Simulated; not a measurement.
# Dielectric function of KTaO₃

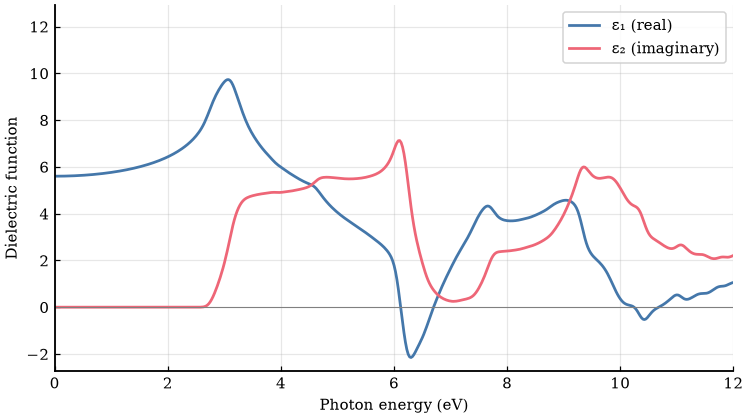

KTaO₃, cubic, space group Pm3̄m (No. 221), with a = 3.985 Å. The program computed the response with PBEsol, for independent particles, on a mesh of 8 × 8 × 8 k-points with the bands interpolated in between, with Gaussian lines of 0.17 eV full width.

The curve of ε₁ starts from ε∞ = 5.60, which gives a refractive index of 2.37 for light well below the gap. ε₂ is largest at 6.1 eV, where it reaches 7.12, with a further clear peak at 9.4 eV. ε₁ first turns negative at 6.1 eV. The smallest vertical gap is 2.75 eV; what little ε₂ shows below it comes from the line width.

Excitons are missing, so measured absorption is stronger near its onset. Local fields are left out too. The smallest gap of all, 2.13 eV, is indirect; the weak absorption that sets in there needs phonons and is missing here. PBEsol as a rule gives too small gaps, so direct absorption probably starts at a higher energy in the real crystal. Spin–orbit coupling, sizeable for Ta, isn't included.

Cost of the run (SCF, optical response and bands, PBEsol, KTaO3, 5 atoms, k-mesh 6×6×6, cutoff 420 eV, dense mesh 8×8×8): 5.8 s of wall time on 4 threads of AMD EPYC 9R45 (Zen 5), shared host.
